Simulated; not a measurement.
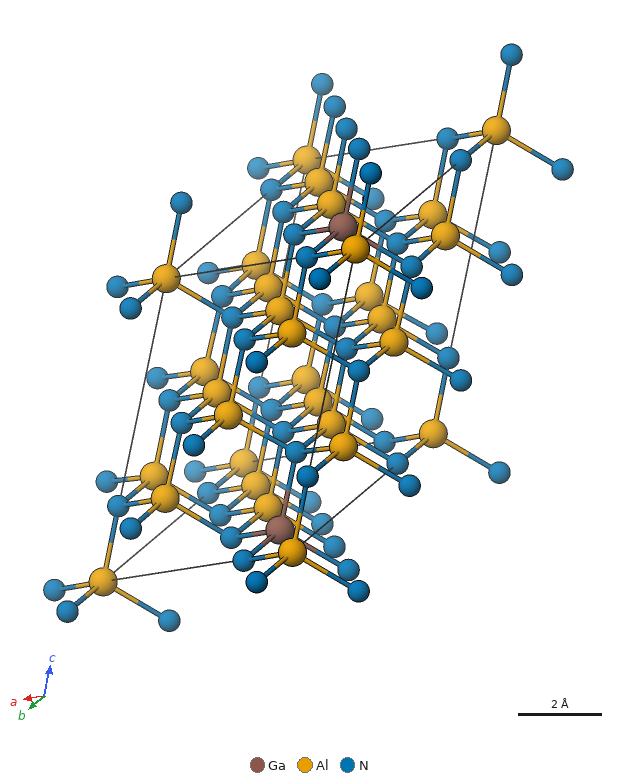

*The structure as given in the input (ball-and-stick view of the cell of the calculation, seen at an oblique angle; bonded neighbours outside the cell are drawn too). An atom can appear more than once, as a periodic image.*

Near neighbours in the periodic cell (some may lie outside the picture): Ga has 4 N at 1.96 Å; Al has 4 N at 1.90 to 1.91 Å; N has 3 Al at 1.91 Å and 1 Ga at 1.96 Å; N has 4 Al at 1.90 to 1.91 Å.

## Run report: Al₁₅GaN₁₆ (charge +2), single-point calculation (part 1 of 2)

Al₁₅GaN₁₆ (defect cell, 32 atoms in the cell, total charge +2), computed with DFT, PBE, plane waves, PAW, spin-polarised.

The structure derives from a Materials Project entry. Figures and captions count atoms from 1; the log counts them from 0 in places.

**The input**
```yaml
crystal:
  lattice:
    - [4.4031742003, -4.4031742003, 4.4031742003]
    - [-4.4031742003, 4.4031742003, 4.4031742003]
    - [-4.4031742003, -4.4031742003, -4.4031742003]
  atoms:
    - { symbol: Ga, position: [0.2501876027, 0.7512259944, -0.000281465], spin: 0.2 }
    - { symbol: Al, position: [0.5005092787, 0.7511863141, 0.7474582248] }
    - { symbol: Al, position: [0.7501083211, 0.7511999317, 0.4997344456] }
    - { symbol: Al, position: [-0.0021568669, 0.0014899601, 0.9997626041] }
    - { symbol: Al, position: [0.2501765195, 0.0015284392, 0.7474893367] }
    - { symbol: Al, position: [-0.002099188, 0.7512232742, 0.2501285822] }
    - { symbol: Al, position: [0.7502016137, 0.2511646048, -0.0001943868] }
    - { symbol: Al, position: [0.5025033075, 0.0035294254, 0.5023921661] }
    - { symbol: Al, position: [0.7527409934, 0.0035066119, 0.2520681313] }
    - { symbol: Al, position: [-0.0002594736, 0.2485122916, 0.7493882795] }
    - { symbol: Al, position: [0.5004419857, 0.4988504566, -0.0002615285] }
    - { symbol: Al, position: [0.2501422488, 0.251169912, 0.4997833279] }
    - { symbol: Al, position: [0.7475899706, 0.5009396977, 0.7494514651] }
    - { symbol: Al, position: [0.5024793361, 0.2539005563, 0.2520914686] }
    - { symbol: Al, position: [-0.0002109923, 0.5008826267, 0.4971541913] }
    - { symbol: Al, position: [0.2501838194, 0.4989172675, 0.2500835268] }
    - { symbol: "N", position: [0.2502222488, 0.0083954196, -0.0002265189], spin: 0.2 }
    - { symbol: "N", position: [0.5004408124, 0.0015396356, 0.7506697226] }
    - { symbol: "N", position: [0.7495107143, 0.0003900657, 0.499038995] }
    - { symbol: "N", position: [-2.81257e-05, 0.2519608317, -0.0002703126] }
    - { symbol: "N", position: [0.2501611741, 0.2519994504, 0.7495022729] }
    - { symbol: "N", position: [0.0010601799, 0.0015168651, 0.2499356453] }
    - { symbol: "N", position: [0.75091504, 0.5010814257, -0.0002344864] }
    - { symbol: "N", position: [0.4992667895, 0.250630619, 0.4990632665] }
    - { symbol: "N", position: [0.7495016859, 0.2506385414, 0.2488273707] }
    - { symbol: "N", position: [-0.0068851691, 0.4942105327, 0.7427091839], spin: 0.2 }
    - { symbol: "N", position: [0.5072613202, 0.7512292823, -0.0002830701], spin: 0.2 }
    - { symbol: "N", position: [0.2501382559, 0.501094186, 0.5004320155] }
    - { symbol: "N", position: [0.750853412, 0.7513089348, 0.7495001532] }
    - { symbol: "N", position: [0.5004649192, 0.5022203648, 0.2499830995] }
    - { symbol: "N", position: [-2.17432e-05, 0.7513544944, 0.5004404365] }
    - { symbol: "N", position: [0.2502481497, 0.7512849344, 0.2568361028], spin: 0.2 }
  host:
    lattice:
      - [0.0, 2.2015871002, 2.2015871002]
      - [2.2015871002, 0.0, 2.2015871002]
      - [2.2015871002, 2.2015871002, 0.0]
    atoms:
      - { symbol: Al, position: [0.0, 0.0, 0.0] }
      - { symbol: "N", position: [0.75, 0.75, 0.75] }
total_charge: 2
basis:
  ecutwfc: 420
  xc_grid: 2
kpoints:
  mp_grid: { grid: [2, 2, 2], shift: [0.5, 0.5, 0.5] }
hamiltonian:
  xc: pbe
scf:
  occupations: { method: gaussian, width: 0.01 }
  algorithm: direct_min
output:
  forces: true
  eigenvalues: true
magnetization:
  spin_polarized: true
```

Launched with:
```bash
dft run input.yaml --threads 4 --pin off --max-ram 10240MiB --backend cpu --events-out ev --progress --plain --runs-dir out
```

**What the program printed**
```
Engine: dft, x86_64-unknown-linux-gnu
Pseudopotentials: kind: paw
Pseudopotential: Ga, paw, valence charge 13, recommended cutoff 420 eV (normal), Ga.paw
Pseudopotential: Al, paw, valence charge 3, recommended cutoff 420 eV (normal), Al.paw
Pseudopotential: N, paw, valence charge 5, recommended cutoff 420 eV (normal), N.paw
Functional definition: PBE
  parameter kappa = 0.804
  parameter beta = 0.06672455060314922
  exchange = pbe_x(kappa = kappa, mu = beta*pi^2/3)
  correlation = pbe_c(beta = beta)
Crystal: 32 atoms, lattice volume = 341.474 Å³
Basis set: ecut = 420 eV, 6699 PW (Γ), exchange–correlation on 108×108×108 points (8 copies of the dense FFT grid, shifted against one another)
Bands: 101, of which v1, the nominal top of the filled ones, is band 68 counted from 1 (67 counted from 0)
Symmetry: 1 space group operations
Space group: P1 (ITA 1), of the structure as read, at distance tolerance 7.0e-5 Å
Magnetic group: BNS 1.1 (UNI 1), of the structure as read, at distance tolerance 7.0e-5 Å
k-points: 4 of 8 (time reversal used)
Non-local potential: Ga, projectors of the file, l = 0: 2, l = 1: 2, l = 2: 3, l = 3: 1
Non-local potential: Al, projectors of the file, l = 0: 2, l = 1: 2, l = 2: 1
Non-local potential: N, projectors of the file, l = 0: 2, l = 1: 2, l = 2: 1
PAW form: soft (Blöchl's): semilocal exchange-correlation on the pseudo side does not see the compensation charge
PAW one-centre angular grid: Ga, 590 points (default); XC on 64 Gauss nodes
PAW one-centre angular grid: Al, 110 points (default); XC on 64 Gauss nodes
PAW one-centre angular grid: N, 110 points (default); XC on 64 Gauss nodes
Initial density: superposition of atomic densities (chi_scale 0.1, normalization cell, long waves kept (reshape's long-wave potential 0.17 eV rms))
Starting moments: Σ|m| = 1 μB on 5 of 32 sites
Initial wavefunctions: pseudopotential atomic-orbital guess
Functional: x = pbe(κ = 0.804, μ = 0.2195149727645171), c = pbe(β = 0.06672455060314922)
iter 1 solved again at ethr=6.35e-2 eV; its pass at ethr=1.00e-1 eV (dr2=8.63e1 eV) is discarded
SCF iter   1: F=—  HF=-18070.345488 eV  |F-HF|=—  |Δ(HF+E_count)|=         —  Δρ=7.55e-2 (↑7.18e-2 ↓7.55e-2)  dr2=8.64e1  dr2_m=1.51e-1  M=0.561 μB ∫|m|=0.659 μB  β_m=0.30  ethr=6.35e-2  ⟨swp⟩=2.0  Hψ=4606  notcnv=0
preconditioner: auto → Resta (q_TF=auto, 2.340 Å⁻¹)  ε∞=3.4  [insulator: Δε(μ)=0.012 eV  Ē_g=14.972 eV  σ=0.010 eV  W_gap=0.59  n_scr=78 (ndim 8)  ℏωp=23.4 eV  f_vac=0.000  D(μ)=57.70/eV (n_scr^D=958)  ε∞_Penn≈3.4]
spin=Collinear: Resta preconditioning applied to the charge; magnetization (m = ρ↑ − ρ↓) channel mixes plain (no charge-response kernel on spin).
SCF iter   2: F=—  HF=-18049.697224 eV  |F-HF|=—  |Δ(HF+E_count)|=    2.06e1  Δρ=3.94e-2 (↑3.94e-2 ↓3.55e-2)  dr2=2.26e1  dr2_m=1.03e-1  M=1.998 μB ∫|m|=2.005 μB  β_m=0.30  ethr=6.35e-2  ⟨swp⟩=2.0  Hψ=1616  notcnv=0
preconditioner: auto → Kerker (q_TF=auto, 2.340 Å⁻¹)  [metal: Δε(μ)=0.001 eV  Ē_g=14.203 eV  σ=0.010 eV  W_gap=0.06  n_scr=78 (ndim 8)  ℏωp=23.4 eV  f_vac=0.000  D(μ)=142.61/eV (n_scr^D=3804)]
spin=Collinear: Kerker preconditioning applied to the charge; magnetization (m = ρ↑ − ρ↓) channel mixes plain (no charge-response kernel on spin).
SCF iter   3: F=—  HF=-18044.748409 eV  |F-HF|=—  |Δ(HF+E_count)|=    4.95e0  Δρ=2.03e-2 (↑1.78e-2 ↓2.03e-2)  dr2=2.36e0  dr2_m=5.33e-2  M=2.000 μB ∫|m|=2.019 μB  β_m=0.30  ethr=1.66e-2  ⟨swp⟩=5.0  Hψ=2335  notcnv=0  defer=6
SCF iter   4: F=—  HF=-18044.483566 eV  |F-HF|=—  |Δ(HF+E_count)|=   2.65e-1  Δρ=1.14e-2 (↑1.05e-2 ↓1.14e-2)  dr2=1.03e0  dr2_m=2.63e-2  M=2.000 μB ∫|m|=2.028 μB  β_m=0.30  ethr=1.74e-3  ⟨swp⟩=4.5  Hψ=1707  notcnv=0
iter 5 solved again at ethr=6.98e-5 eV; its pass at ethr=7.57e-4 eV (dr2=9.50e-2 eV) is discarded
SCF iter   5: F=—  HF=-18044.446275 eV  |F-HF|=—  |Δ(HF+E_count)|=   3.73e-2  Δρ=5.02e-3 (↑5.02e-3 ↓2.59e-3)  dr2=1.08e-1  dr2_m=1.54e-2  M=2.000 μB ∫|m|=2.038 μB  β_m=0.30  ethr=6.98e-5  ⟨swp⟩=8.6  Hψ=3851  notcnv=0  defer=8
eigensolver tolerance schedule calibrated: the retry pair's looser diagonalisation under-reported the residual by θ = 0.12 (0.12/decade); ethr = c·dr2/N_el runs at the constant in force after the calibration composes with the one it found (an armed cap, an earlier calibration), c = 7.4e-2
SCF iter   6: F=—  HF=-18044.425795 eV  |F-HF|=—  |Δ(HF+E_count)|=   2.05e-2  Δρ=2.47e-3 (↑2.47e-3 ↓2.09e-3)  dr2=1.68e-2  dr2_m=7.97e-3  M=2.000 μB ∫|m|=2.053 μB  β_m=0.30  ethr=5.84e-5  ⟨swp⟩=4.8  Hψ=2176  notcnv=0
SCF iter   7: F=—  HF=-18044.444023 eV  |F-HF|=—  |Δ(HF+E_count)|=   1.82e-2  Δρ=2.21e-3 (↑1.15e-3 ↓2.21e-3)  dr2=2.23e-2  dr2_m=4.39e-3  M=2.000 μB ∫|m|=2.063 μB  β_m=0.30  ethr=9.07e-6  ⟨swp⟩=6.9  Hψ=2843  notcnv=0  defer=9
Mixer restart at iter 7: flushing history
spin-set hold released at iteration 7 (site moments contracting): the magnetisation degrees of freedom join the quasi-Newton model from the next iteration; the mixer history was flushed
SCF iter   8: F=—  HF=-18044.440492 eV  |F-HF|=—  |Δ(HF+E_count)|=   3.53e-3  Δρ=1.45e-3 (↑7.80e-4 ↓1.45e-3)  dr2=7.87e-3  dr2_m=2.60e-3  M=2.000 μB ∫|m|=2.071 μB  ethr=9.07e-6  ⟨swp⟩=2.9  Hψ=1627  notcnv=0  defer=2
Mixer restart at iter 8: flushing history
SCF iter   9: F=—  HF=-18044.442212 eV  |F-HF|=—  |Δ(HF+E_count)|=   1.72e-3  Δρ=7.31e-4 (↑7.31e-4 ↓5.43e-4)  dr2=4.52e-3  dr2_m=1.61e-4  M=2.000 μB ∫|m|=2.105 μB  ethr=4.26e-6  ⟨swp⟩=6.6  Hψ=2670  notcnv=0  defer=2
SCF iter  10: F=—  HF=-18044.441167 eV  |F-HF|=—  |Δ(HF+E_count)|=   1.04e-3  Δρ=3.88e-4 (↑7.84e-5 ↓3.88e-4)  dr2=1.20e-3  dr2_m=9.86e-5  M=2.000 μB ∫|m|=2.111 μB  ethr=2.45e-6  ⟨swp⟩=3.9  Hψ=1834  notcnv=0
SCF iter  11: F=—  HF=-18044.441081 eV  |F-HF|=—  |Δ(HF+E_count)|=   8.65e-5  Δρ=7.72e-5 (↑2.36e-5 ↓7.72e-5)  dr2=2.83e-5  dr2_m=5.42e-6  M=2.000 μB ∫|m|=2.115 μB  ethr=6.49e-7  ⟨swp⟩=2.0  Hψ=1395  notcnv=0
SCF iter  12: F=—  HF=-18044.441094 eV  |F-HF|=—  |Δ(HF+E_count)|=   1.32e-5  Δρ=1.63e-5 (↑1.63e-5 ↓1.01e-5)  dr2=1.27e-6  dr2_m=2.82e-7  M=2.000 μB ∫|m|=2.116 μB  ethr=1.53e-8  ⟨swp⟩=3.6  Hψ=1983  notcnv=0
SCF iter  13: F=—  HF=-18044.441096 eV  |F-HF|=—  |Δ(HF+E_count)|=   1.96e-6  Δρ=9.25e-6 (↑3.63e-6 ↓9.25e-6)  dr2=2.68e-7  dr2_m=8.03e-8  M=2.000 μB ∫|m|=2.116 μB  ethr=6.86e-10  ⟨swp⟩=4.0  Hψ=2033  notcnv=0
SCF iter  14: F=—  HF=-18044.441096 eV  |F-HF|=—  |Δ(HF+E_count)|=   1.52e-7  Δρ=4.01e-6 (↑1.91e-6 ↓4.01e-6)  dr2=1.53e-7  dr2_m=9.57e-9  M=2.000 μB ∫|m|=2.116 μB  ethr=1.45e-10  ⟨swp⟩=3.5  Hψ=1921  notcnv=0
SCF iter  15: F=—  HF=-18044.441096 eV  |F-HF|=—  |Δ(HF+E_count)|=   1.19e-8  Δρ=1.24e-6 (↑6.92e-7 ↓1.24e-6)  dr2=1.62e-8  dr2_m=7.92e-10  M=2.000 μB ∫|m|=2.116 μB  ethr=8.28e-11  ⟨swp⟩=2.5  Hψ=1458  notcnv=0
SCF iter  16: F=-18044.441096 eV  HF=-18044.441096 eV  |F-HF|=2.76e-9  |Δ(HF+E_count)|=   1.50e-9  Δρ=5.75e-7 (↑3.10e-7 ↓5.75e-7)  dr2=3.15e-9  dr2_m=1.91e-10  M=2.000 μB ∫|m|=2.116 μB  ethr=8.75e-12  ⟨swp⟩=3.0  Hψ=1712  notcnv=0
SCF iter  17: F=-18044.441096 eV  HF=-18044.441096 eV  |F-HF|=2.85e-9  |Δ(HF+E_count)|=  9.09e-11  Δρ=5.83e-7 (↑3.24e-7 ↓5.83e-7)  dr2=3.28e-9  dr2_m=2.02e-10  M=2.000 μB ∫|m|=2.116 μB  ethr=1.70e-12  ⟨swp⟩=4.0  Hψ=2417  notcnv=0
SCF 1 converged in 17 iterations: F = -18044.441096 eV  dr2 = 3.28e-9
  greatest PAW one-centre occupation: 0.995 electrons in one spin orbital (limit 2), on the Ga atom at site 0 (counted from 0), in its partial waves of l = 2
```

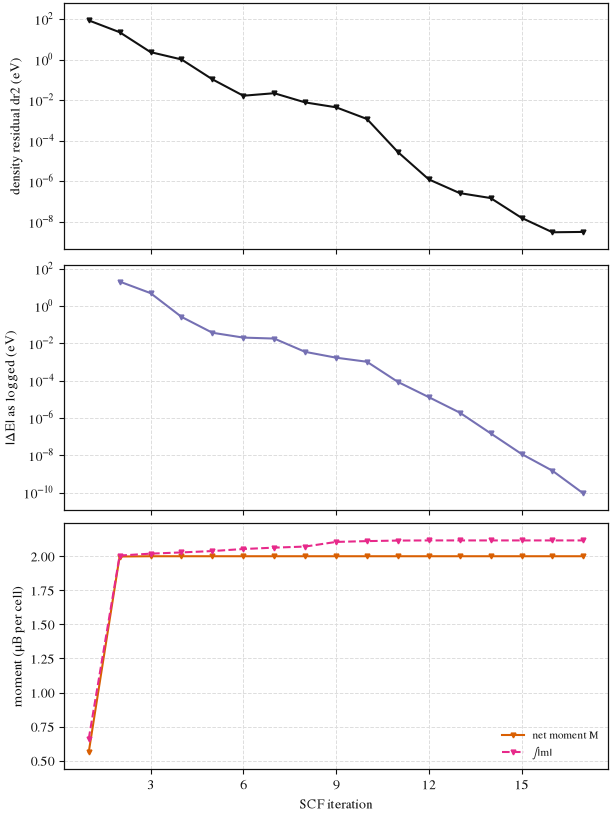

*Convergence of the self-consistent field: density residual dr2, size of the energy change and magnetic moment against the SCF iteration.*

The residual falls almost steadily, with no more than small rises. The net moment goes from 0.6 to 2.0 μB per cell.

```
SCF converged after 17 iterations
Magnetization: 2.0000 μB (69.0000 up, 67.0000 down)
Absolute magnetization: 2.1169 μB (∫|ρ↑−ρ↓|, with the PAW one-centre terms)
Spin contamination: 0.0022 ħ² per cell (⟨S²⟩ above its minimum at these occupations)
Per-site moments (μB) at R_I (Å): [(0.01184287336639362, 0.8086089547876033), (0.0021712201253350073, 0.7839102288300835), (0.0018379365989698675, 0.7847831900071534), (0.0021044975870953566, 0.7836852493698321), (0.00213556237370654, 0.783835910415098), (0.0021745666063292734, 0.7839137277728799), (0.0018674107973577813, 0.7846953951873482), (0.0021686691049880623, 0.7839381986501324), (0.002139822244605144, 0.7836676998375882), (0.0020987054768975876, 0.7837627369900816), (0.0021095891017091435, 0.783760021017135), (0.0018756091665464102, 0.7847148728498882), (0.002157231848490467, 0.783897063608115), (0.002107753977541427, 0.78381528737672), (0.00217719989448454, 0.7839812497846336), (0.0021322268536211487, 0.783948880203038), (0.14091043884111223, 0.7866837765291353), (0.0790527092057209, 0.7840261803699109), (0.07955905724868634, 0.7836676998375882), (0.07893116889414079, 0.7837627369900816), (0.07842212953212614, 0.7837901739367986), (0.0790443028417657, 0.7836852493698321), (0.081005228620158, 0.783897063608115), (0.07931516881123438, 0.78381528737672), (0.07822540158476735, 0.7840208387246682), (0.1397389280491606, 0.7867458258047575), (0.14050151914517775, 0.7867185374893892), (0.081124714174762, 0.7839102288300835), (0.07811007638636185, 0.783852001421409), (0.07797115727986634, 0.783760021017135), (0.07927206673030524, 0.783835910415098), (0.14024250124881618, 0.7867939793445327)]
Free energy (F): -18044.441096 eV
Harris-Foulkes:  -18044.441096 eV  (|F-HF|=2.85e-9)
```

The run behind this (32 atoms in its input) needed 28 s (wall time) on 4 threads of AMD EPYC 9R45 (Zen 5), with a peak memory of 1.4 GiB. The machine was shared, so the time is rough. The program was a development build.
